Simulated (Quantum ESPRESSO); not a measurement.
# Magnetic state of CrSBr from several starts, part 2 of 3

Aim: find out which collinear order of CrSBr costs least.

Quantum ESPRESSO 7.5; PBE with U = 3.5 eV on Cr d (ortho-atomic projectors); plane waves with GBRV 1.5 PBE potentials, no spin-orbit coupling.

So far, absolute magnetization (μB): step 2 (run 1, typed as ferro ++) 7.45.

### Step 3. Start 2: antiferro +−

File pw.in:

```
&CONTROL
  calculation = 'scf'
  prefix = 'pwscf'
  outdir = './tmp'
  pseudo_dir = './pseudo'
  disk_io = 'nowf'
/
&SYSTEM
  ibrav = 0
  celldm(1) = 8
  nat = 6
  ntyp = 4
  ecutwfc = 40
  ecutrho = 280
  nbnd = 37
  occupations = 'smearing'
  smearing = 'fd'
  degauss = 0.00367493
  nspin = 2
  starting_magnetization(1) = 0.2143
  starting_magnetization(2) = -0.2143
  starting_magnetization(3) = 0
  starting_magnetization(4) = 0
/
&ELECTRONS
  conv_thr = 1.2d-08
  electron_maxstep = 150
  mixing_beta = 0.3
/
ATOMIC_SPECIES
Cr1    51.9961 cr_pbe_v1.5.uspp.F.UPF
Cr2    51.9961 cr_pbe_v1.5.uspp.F.UPF
S      32.0600 s_pbe_v1.4.uspp.F.UPF
Br     79.9040 br_pbe_v1.4.uspp.F.UPF
CELL_PARAMETERS alat
   0.8363115576062    0.0000000000000    0.0000000000000
   0.0000000000000    1.1233174237334    0.0000000000000
   0.0000000000000    0.0000000000000    1.9828051400013
ATOMIC_POSITIONS crystal
Cr1     0.5000000000    0.0000000000    0.8787434000
Cr2     0.0000000000    0.5000000000    0.1212566000
S       0.5000000000    0.5000000000    0.9295014300
S       0.0000000000    0.0000000000    0.0704985700
Br      0.0000000000    0.0000000000    0.6659578600
Br      0.5000000000    0.5000000000    0.3340421400
K_POINTS automatic
6 6 6 0 0 0
HUBBARD {ortho-atomic}
U Cr1-3d 3.5000
U Cr2-3d 3.5000
```

On the command line:

```sh
OMP_NUM_THREADS=1 mpirun -n 4 pw.x -nk 4 -in pw.in > pw.out
```

The program printed:

```text
[banner, memory and clock lines left out]
Program PWSCF v.7.5 starts

     Message from routine setup:
     using ibrav=0 with symmetry is DISCOURAGED, use correct ibrav instead

     bravais-lattice index     =            0
     lattice parameter (alat)  =       8.0000  a.u.
     unit-cell volume          =     953.7193 (a.u.)^3
     number of atoms/cell      =            6
     number of atomic types    =            4
     number of electrons       =        54.00
     number of Kohn-Sham states=           37
     kinetic-energy cutoff     =      40.0000  Ry
     charge density cutoff     =     280.0000  Ry
     scf convergence threshold =      1.2E-08
     mixing beta               =       0.3000
     number of iterations used =            8  plain     mixing
     Exchange-correlation=  SLA  PW   PBX  PBC
                           (   1   4   3   4   0   0   0)
     Hubbard projectors: ortho-atomic
     Hubbard parameters of DFT+U (Dudarev formulation) in eV:
     U(Cr1-3d) =  3.5000
     U(Cr2-3d) =  3.5000

     Internal variables: lda_plus_u =T, lda_plus_u_kind = 0

     Internal variables: orbital_resolved =F, hub_pot_fix =F, apply_U = F

     celldm(1)=   8.000000  celldm(2)=   0.000000  celldm(3)=   0.000000
     celldm(4)=   0.000000  celldm(5)=   0.000000  celldm(6)=   0.000000

     crystal axes: (cart. coord. in units of alat)
               a(1) = (   0.836312   0.000000   0.000000 )
               a(2) = (   0.000000   1.123317   0.000000 )
               a(3) = (   0.000000   0.000000   1.982805 )

     reciprocal axes: (cart. coord. in units 2 pi/alat)
               b(1) = (  1.195727  0.000000  0.000000 )
               b(2) = (  0.000000  0.890220  0.000000 )
               b(3) = (  0.000000  0.000000  0.504336 )

     PseudoPot. # 1 for Cr read from file:
     cr_pbe_v1.5.uspp.F.UPF
     Pseudo is Ultrasoft + core correction, Zval = 14.0

     PseudoPot. # 2 for Cr read from file:
     cr_pbe_v1.5.uspp.F.UPF
     Pseudo is Ultrasoft + core correction, Zval = 14.0

     PseudoPot. # 3 for S  read from file:
     s_pbe_v1.4.uspp.F.UPF
     Pseudo is Ultrasoft + core correction, Zval =  6.0

     PseudoPot. # 4 for Br read from file:
     br_pbe_v1.4.uspp.F.UPF
     Pseudo is Ultrasoft + core correction, Zval =  7.0

     atomic species   valence    mass     pseudopotential
     Cr1              14.00    51.99610     Cr( 1.00)
     Cr2              14.00    51.99610     Cr( 1.00)
     S                 6.00    32.06000     S ( 1.00)
     Br                7.00    79.90400     Br( 1.00)

     Starting magnetic structure
     atomic species   magnetization
     Cr1             0.214
     Cr2            -0.214
     S               0.000
     Br              0.000

      4 Sym. Ops. (no inversion) found

   Cartesian axes

     site n.     atom                  positions (alat units)
         1        Cr1    tau(   1) = (   0.4181558   0.0000000   1.7423769  )
         2        Cr2    tau(   2) = (   0.0000000   0.5616587   0.2404282  )
         3        S      tau(   3) = (   0.4181558   0.5616587   1.8430202  )
         4        S      tau(   4) = (   0.0000000   0.0000000   0.1397849  )
         5        Br     tau(   5) = (   0.0000000   0.0000000   1.3204647  )
         6        Br     tau(   6) = (   0.4181558   0.5616587   0.6623405  )

     number of k points=    64  Fermi-Dirac smearing, width (Ry)=  0.0037
                       cart. coord. in units 2pi/alat
        k(    1) = (   0.0000000   0.0000000   0.0000000), wk =   0.0046296
        k(    2) = (   0.0000000   0.0000000   0.0840560), wk =   0.0092593
        k(    3) = (   0.0000000   0.0000000   0.1681120), wk =   0.0092593
        k(    4) = (   0.0000000   0.0000000  -0.2521680), wk =   0.0046296
        k(    5) = (   0.0000000   0.1483701   0.0000000), wk =   0.0092593
        [... 59 further k-points ...]

     Dense  grid:    75421 G-vectors     FFT dimensions: (  36,  48,  90)

     Smooth grid:    32697 G-vectors     FFT dimensions: (  27,  40,  64)

     Check: negative core charge=   -0.000003
     Generating pointlists ...
     new r_m :   0.2331 (alat units)  1.8651 (a.u.) for type    1
     new r_m :   0.2331 (alat units)  1.8651 (a.u.) for type    2
     new r_m :   0.2331 (alat units)  1.8651 (a.u.) for type    3
     new r_m :   0.2450 (alat units)  1.9603 (a.u.) for type    4

     Initial potential from superposition of free atoms

     starting charge      51.9999, renormalised to      54.0000

     negative rho (up, down):  2.002E-03 2.002E-03

     STARTING HUBBARD OCCUPATIONS:

     =================== HUBBARD OCCUPATIONS ===================
     ------------------------ ATOM    1 ------------------------
     Tr[ns(  1)] (up, down, total) =   3.40000  0.00000  3.40000
     Atomic magnetic moment for atom   1 =   3.40000
     [... lines left out ...]
     ------------------------ ATOM    2 ------------------------
     Tr[ns(  2)] (up, down, total) =   0.00000  3.40000  3.40000
     Atomic magnetic moment for atom   2 =  -3.40000
     [... lines left out ...]
     Number of occupied Hubbard levels =    6.8000

     Atomic wfc used for Hubbard projectors are orthogonalized

     Starting wfcs are   36 randomized atomic wfcs +    1 random wfcs

     Self-consistent Calculation

     iteration #  1     ecut=    40.00 Ry     beta= 0.30
     Davidson diagonalization with overlap
     ethr =  1.00E-02,  avg # of iterations =  4.6

     =================== HUBBARD OCCUPATIONS ===================
     ------------------------ ATOM    1 ------------------------
     Tr[ns(  1)] (up, down, total) =   3.56637  0.37992  3.94629
     Atomic magnetic moment for atom   1 =   3.18645
     [... lines left out ...]
     ------------------------ ATOM    2 ------------------------
     Tr[ns(  2)] (up, down, total) =   0.37993  3.56641  3.94634
     Atomic magnetic moment for atom   2 =  -3.18647
     [... lines left out ...]
     Number of occupied Hubbard levels =    7.8926

     negative rho (up, down):  2.089E-03 2.089E-03

     total energy              =    -492.64977912 Ry
     estimated scf accuracy    <       1.20030531 Ry

     total magnetization       =     0.00 Bohr mag/cell
     absolute magnetization    =     6.80 Bohr mag/cell

     iteration #  2     ecut=    40.00 Ry     beta= 0.30
     Davidson diagonalization with overlap
     ethr =  2.22E-03,  avg # of iterations =  2.0

     negative rho (up, down):  2.040E-03 2.040E-03

     total energy              =    -492.90118585 Ry
     estimated scf accuracy    <       0.09212251 Ry

     total magnetization       =     0.00 Bohr mag/cell
     absolute magnetization    =     7.10 Bohr mag/cell

     [... further iterations left out ...]

     iteration # 13     ecut=    40.00 Ry     beta= 0.30
     Davidson diagonalization with overlap
     ethr =  1.01E-09,  avg # of iterations =  2.0

     negative rho (up, down):  3.831E-03 3.831E-03

     total energy              =    -492.93636349 Ry
     estimated scf accuracy    <       0.00000002 Ry

     total magnetization       =     0.00 Bohr mag/cell
     absolute magnetization    =     7.12 Bohr mag/cell

     iteration # 14     ecut=    40.00 Ry     beta= 0.30
     Davidson diagonalization with overlap
     ethr =  3.19E-11,  avg # of iterations =  3.8

     negative rho (up, down):  3.832E-03 3.832E-03

     Magnetic moment per site  (integrated on atomic sphere of radius R)
     atom   1 (R=0.233)  charge= 11.8173  magn=  2.9036
     atom   2 (R=0.233)  charge= 11.8173  magn= -2.9036
     atom   3 (R=0.233)  charge=  4.1376  magn=  0.0362
     atom   4 (R=0.233)  charge=  4.1376  magn= -0.0362
     atom   5 (R=0.245)  charge=  4.7696  magn= -0.0477
     atom   6 (R=0.245)  charge=  4.7696  magn=  0.0477

     End of self-consistent calculation

     =================== HUBBARD OCCUPATIONS ===================
     ------------------------ ATOM    1 ------------------------
     Tr[ns(  1)] (up, down, total) =   3.82112  0.53101  4.35213
     Atomic magnetic moment for atom   1 =   3.29011
     [... lines left out ...]
     ------------------------ ATOM    2 ------------------------
     Tr[ns(  2)] (up, down, total) =   0.53101  3.82112  4.35213
     Atomic magnetic moment for atom   2 =  -3.29011
     [... lines left out ...]
     Number of occupied Hubbard levels =    8.7043

     Number of k-points >= 100: set verbosity='high' to print the bands.

     the Fermi energy is     5.4441 ev

!    total energy              =    -492.93636366 Ry
     estimated scf accuracy    <          8.1E-09 Ry
     smearing contrib. (-TS)   =      -0.00000127 Ry
     internal energy E=F+TS    =    -492.93636239 Ry

     The total energy is F=E-TS. E is the sum of the following terms:
     one-electron contribution =    -395.70201355 Ry
     hartree contribution      =     213.22546986 Ry
     xc contribution           =    -114.38013107 Ry
     ewald contribution        =    -196.33329426 Ry
     Hubbard energy            =       0.25360663 Ry

     total magnetization       =     0.00 Bohr mag/cell
     absolute magnetization    =     7.12 Bohr mag/cell

     convergence has been achieved in  14 iterations
```

Wall time 86 s (4 MPI ranks of Intel Xeon 6975P-C (Granite Rapids), shared host); peak memory 1.1 GiB; 5.7 min of CPU time.

Spin moment in the atom's sphere by atom:

```
atom  spin moment in the atom's sphere (μB)
 Cr1                                   2.90
 Cr2                                  -2.90
  S3                                   0.04
  S4                                  -0.04
 Br5                                  -0.05
 Br6                                   0.05
```

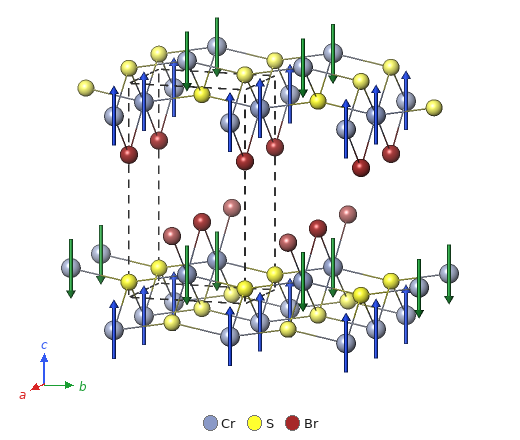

Spin moment in the atom's sphere as arrows, the longest 2.90 μB. Up and down stand for the sign. Arrows give size and sign along the axis of quantisation, drawn up and down the page. The two directions have two colours. 1×2×1 cells are drawn. Some periodic images of atoms are drawn too.

Read from the output:

```
smearing term TS       : 1.73e-5 eV
magnetization          : 0 μB
absolute magnetization : 7.116 μB
final state            : antiferromagnetic
```

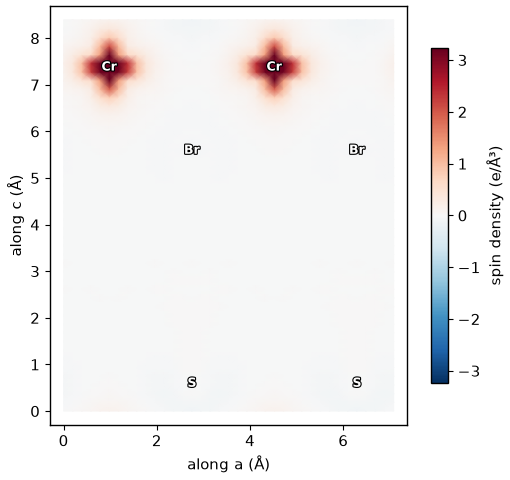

Spin density in the ac plane at fractional y = 0.000, with atoms of Cr and S and Br within 0.2 Å of it. The map starts off the cell's origin, so that atoms lie inside it.

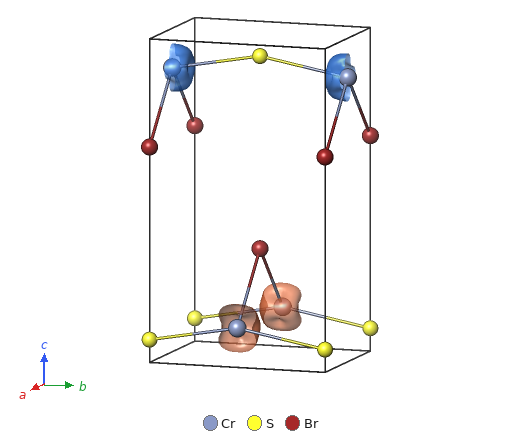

Surfaces of spin density = ±0.93 e/Å³, which hold about 50 % of the integral of its size. The two colours are the two signs.

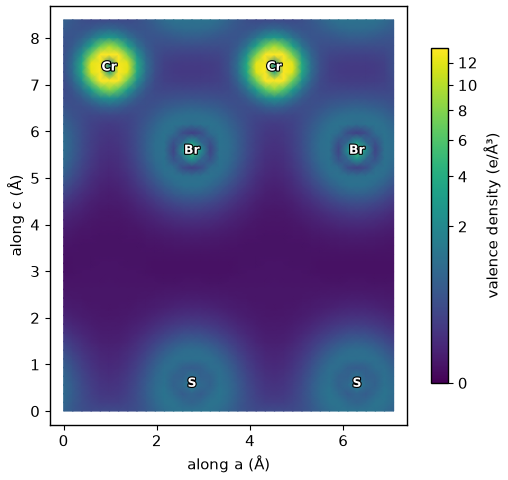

Valence density in the ac plane at fractional y = 0.000, with atoms of Cr and S and Br within 0.2 Å of it. It is the smooth field of the valence electrons, not physical close to the nuclei. The map starts off the cell's origin, so that atoms lie inside it. The colour scale is stretched toward low values.

### Step 4. Start 3: antiferro q=(0,1/2,0) +−+−

This order needs a doubled cell of 12 atoms. The wavevector q is in fractions of the reciprocal vectors of the crystal's primitive cell, as the cells of these inputs are built from it; moments change sign between cells as cos(2π q·R).

File pw.in:

```
&CONTROL
  calculation = 'scf'
  prefix = 'pwscf'
  outdir = './tmp'
  pseudo_dir = './pseudo'
  disk_io = 'nowf'
/
&SYSTEM
  ibrav = 0
  celldm(1) = 8
  nat = 12
  ntyp = 4
  ecutwfc = 40
  ecutrho = 280
  nbnd = 70
  occupations = 'smearing'
  smearing = 'fd'
  degauss = 0.00367493
  nspin = 2
  starting_magnetization(1) = 0.2143
  starting_magnetization(2) = -0.2143
  starting_magnetization(3) = 0
  starting_magnetization(4) = 0
/
&ELECTRONS
  conv_thr = 2.4d-08
  electron_maxstep = 150
  mixing_beta = 0.3
/
ATOMIC_SPECIES
Cr1    51.9961 cr_pbe_v1.5.uspp.F.UPF
Cr2    51.9961 cr_pbe_v1.5.uspp.F.UPF
S      32.0600 s_pbe_v1.4.uspp.F.UPF
Br     79.9040 br_pbe_v1.4.uspp.F.UPF
CELL_PARAMETERS alat
   0.8363115576062    0.0000000000000    0.0000000000000
   0.0000000000000    2.2466348474669    0.0000000000000
   0.0000000000000    0.0000000000000    1.9828051400013
ATOMIC_POSITIONS crystal
Cr1     0.5000000000    0.0000000000    0.8787434000
Cr2     0.5000000000    0.5000000000    0.8787434000
Cr1     0.0000000000    0.2500000000    0.1212566000
Cr2     0.0000000000    0.7500000000    0.1212566000
S       0.5000000000    0.2500000000    0.9295014300
S       0.5000000000    0.7500000000    0.9295014300
S       0.0000000000    0.0000000000    0.0704985700
S       0.0000000000    0.5000000000    0.0704985700
Br      0.0000000000    0.0000000000    0.6659578600
Br      0.0000000000    0.5000000000    0.6659578600
Br      0.5000000000    0.2500000000    0.3340421400
Br      0.5000000000    0.7500000000    0.3340421400
K_POINTS automatic
6 3 6 0 0 0
HUBBARD {ortho-atomic}
U Cr1-3d 3.5000
U Cr2-3d 3.5000
```

The program printed:

```text
     [... lines left out ...]
Program PWSCF v.7.5 starts
     [... lines left out ...]
     number of atoms/cell      =           12
     [... lines left out ...]
     number of electrons       =       108.00
     number of Kohn-Sham states=           70
     kinetic-energy cutoff     =      40.0000  Ry
     charge density cutoff     =     280.0000  Ry
     scf convergence threshold =      2.4E-08
     [... lines left out ...]
      4 Sym. Ops., with inversion, found ( 2 have fractional translation)
     [... lines left out ...]
     number of k points=    40  Fermi-Dirac smearing, width (Ry)=  0.0037
     [... lines left out ...]
     iteration # 14     ecut=    40.00 Ry     beta= 0.30
     [... lines left out ...]
     Magnetic moment per site  (integrated on atomic sphere of radius R)
     atom   1 (R=0.233)  charge= 11.8195  magn=  2.9467
     atom   2 (R=0.233)  charge= 11.8195  magn= -2.9467
     atom   3 (R=0.233)  charge= 11.8195  magn=  2.9467
     atom   4 (R=0.233)  charge= 11.8195  magn= -2.9467
     atom   5 (R=0.233)  charge=  4.1347  magn= -0.1229
     atom   6 (R=0.233)  charge=  4.1347  magn=  0.1229
     atom   7 (R=0.233)  charge=  4.1347  magn= -0.1229
     atom   8 (R=0.233)  charge=  4.1347  magn=  0.1229
     atom   9 (R=0.245)  charge=  4.7704  magn= -0.0523
     atom  10 (R=0.245)  charge=  4.7704  magn=  0.0523
     atom  11 (R=0.245)  charge=  4.7704  magn= -0.0523
     atom  12 (R=0.245)  charge=  4.7704  magn=  0.0523
     [... lines left out ...]
     Tr[ns(  1)] (up, down, total) =   3.84259  0.51119  4.35378
     [... lines left out ...]
     Tr[ns(  2)] (up, down, total) =   0.51119  3.84260  4.35379
     [... lines left out ...]
     Tr[ns(  3)] (up, down, total) =   3.84259  0.51119  4.35378
     [... lines left out ...]
     Tr[ns(  4)] (up, down, total) =   0.51119  3.84260  4.35379
     [... lines left out ...]
     the Fermi energy is     5.7444 ev
!    total energy              =    -985.87943750 Ry
     estimated scf accuracy    <       0.00000002 Ry
     smearing contrib. (-TS)   =      -0.00000000 Ry
     [... lines left out ...]
     total magnetization       =    -0.00 Bohr mag/cell
     absolute magnetization    =    14.62 Bohr mag/cell
     convergence has been achieved in  14 iterations
```

The job ended after 3.7 min (4 MPI ranks; peak memory 2.1 GiB; 15 min of CPU time).

Spin moment in the atom's sphere by atom:

```
atom  spin moment in the atom's sphere (μB)
 Cr1                                   2.95
 Cr2                                  -2.95
 Cr3                                   2.95
 Cr4                                  -2.95
  S5                                  -0.12
  S6                                   0.12
  S7                                  -0.12
  S8                                   0.12
 Br9                                  -0.05
Br10                                   0.05
Br11                                  -0.05
Br12                                   0.05
```

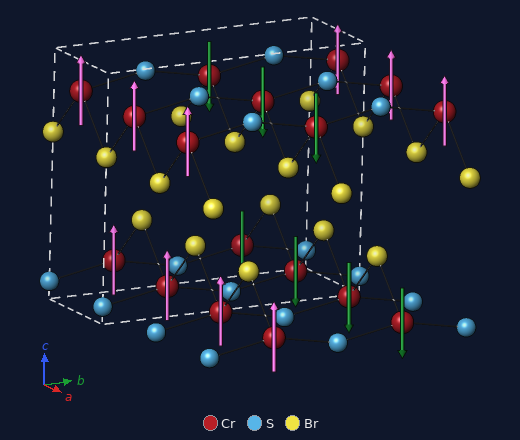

Spin moment in the atom's sphere as arrows, the longest 2.95 μB. Up and down stand for the sign. Arrows give size and sign along the axis of quantisation, drawn up and down the page. The two directions have two colours. 3×1×1 cells are drawn. Some periodic images of atoms are drawn too.

Read from the output:

* smearing term TS: 6.73e-8 eV
* magnetization: 0 μB
* absolute magnetization: 14.62 μB
* final state: antiferromagnetic

### Step 5. Start 4: antiferro q=(1/2,0,0) +−+−

The cell is doubled to 12 atoms to hold this order.

File pw.in:

```
&CONTROL
  calculation = 'scf'
  prefix = 'pwscf'
  outdir = './tmp'
  pseudo_dir = './pseudo'
  disk_io = 'nowf'
/
&SYSTEM
  ibrav = 0
  celldm(1) = 8
  nat = 12
  ntyp = 4
  ecutwfc = 40
  ecutrho = 280
  nbnd = 70
  occupations = 'smearing'
  smearing = 'fd'
  degauss = 0.00367493
  nspin = 2
  starting_magnetization(1) = 0.2143
  starting_magnetization(2) = -0.2143
  starting_magnetization(3) = 0
  starting_magnetization(4) = 0
/
&ELECTRONS
  conv_thr = 2.4d-08
  electron_maxstep = 150
  mixing_beta = 0.3
/
ATOMIC_SPECIES
Cr1    51.9961 cr_pbe_v1.5.uspp.F.UPF
Cr2    51.9961 cr_pbe_v1.5.uspp.F.UPF
S      32.0600 s_pbe_v1.4.uspp.F.UPF
Br     79.9040 br_pbe_v1.4.uspp.F.UPF
CELL_PARAMETERS alat
   1.6726231152124    0.0000000000000    0.0000000000000
   0.0000000000000    1.1233174237334    0.0000000000000
   0.0000000000000    0.0000000000000    1.9828051400013
ATOMIC_POSITIONS crystal
Cr1     0.2500000000    0.0000000000    0.8787434000
Cr2     0.7500000000    0.0000000000    0.8787434000
Cr1     0.0000000000    0.5000000000    0.1212566000
Cr2     0.5000000000    0.5000000000    0.1212566000
S       0.2500000000    0.5000000000    0.9295014300
S       0.7500000000    0.5000000000    0.9295014300
S       0.0000000000    0.0000000000    0.0704985700
S       0.5000000000    0.0000000000    0.0704985700
Br      0.0000000000    0.0000000000    0.6659578600
Br      0.5000000000    0.0000000000    0.6659578600
Br      0.2500000000    0.5000000000    0.3340421400
Br      0.7500000000    0.5000000000    0.3340421400
K_POINTS automatic
3 6 6 0 0 0
HUBBARD {ortho-atomic}
U Cr1-3d 3.5000
U Cr2-3d 3.5000
```

The program printed:

```text
     [... lines left out ...]
Program PWSCF v.7.5 starts
     [... lines left out ...]
     number of atoms/cell      =           12
     [... lines left out ...]
     number of electrons       =       108.00
     number of Kohn-Sham states=           70
     kinetic-energy cutoff     =      40.0000  Ry
     charge density cutoff     =     280.0000  Ry
     scf convergence threshold =      2.4E-08
     [... lines left out ...]
      4 Sym. Ops., with inversion, found ( 2 have fractional translation)
     [... lines left out ...]
     number of k points=    40  Fermi-Dirac smearing, width (Ry)=  0.0037
     [... lines left out ...]
     iteration # 15     ecut=    40.00 Ry     beta= 0.30
     [... lines left out ...]
     Magnetic moment per site  (integrated on atomic sphere of radius R)
     atom   1 (R=0.233)  charge= 11.8162  magn=  2.8944
     atom   2 (R=0.233)  charge= 11.8162  magn= -2.8944
     atom   3 (R=0.233)  charge= 11.8162  magn=  2.8944
     atom   4 (R=0.233)  charge= 11.8162  magn= -2.8944
     atom   5 (R=0.233)  charge=  4.1380  magn= -0.0761
     atom   6 (R=0.233)  charge=  4.1380  magn=  0.0761
     atom   7 (R=0.233)  charge=  4.1380  magn= -0.0761
     atom   8 (R=0.233)  charge=  4.1380  magn=  0.0761
     atom   9 (R=0.245)  charge=  4.7690  magn= -0.0007
     atom  10 (R=0.245)  charge=  4.7690  magn=  0.0007
     atom  11 (R=0.245)  charge=  4.7690  magn= -0.0007
     atom  12 (R=0.245)  charge=  4.7690  magn=  0.0007
     [... lines left out ...]
     Tr[ns(  1)] (up, down, total) =   3.81592  0.53631  4.35223
     [... lines left out ...]
     Tr[ns(  2)] (up, down, total) =   0.53631  3.81592  4.35223
     [... lines left out ...]
     Tr[ns(  3)] (up, down, total) =   3.81592  0.53631  4.35223
     [... lines left out ...]
     Tr[ns(  4)] (up, down, total) =   0.53631  3.81592  4.35223
     [... lines left out ...]
     the Fermi energy is     5.4367 ev
!    total energy              =    -985.87330673 Ry
     estimated scf accuracy    <          8.6E-09 Ry
     smearing contrib. (-TS)   =      -0.00000153 Ry
     [... lines left out ...]
     total magnetization       =     0.00 Bohr mag/cell
     absolute magnetization    =    14.23 Bohr mag/cell
     convergence has been achieved in  15 iterations
```

Wall time 4.3 min (4 MPI ranks); peak memory 2.1 GiB.

Numbers from this step:

```yaml
smearing_term_ts: 2.08e-5 eV
magnetization: 0 μB
absolute_magnetization: 14.23 μB
final_state: antiferromagnetic
largest_moment: 2.894 μB
```

(Part 2 of 3 ends here.)

[Logs and program files are shortened in this print: banners, set-up blocks, solver, clock and traceback lines can be left out without a mark of their own.]

[Logs are printed without paths, hosts, clocks, repeated set-up lines and the standing remarks that a program may print on its own settings, such as how far it seeks lower states.]

[Hosts, paths, dates, database ids (printed as entryN), source tags and the programs' standing remarks are cut or masked in the printed files.]

[Where a cell is said to come from a database of computed structures, the database is the Materials Project.]
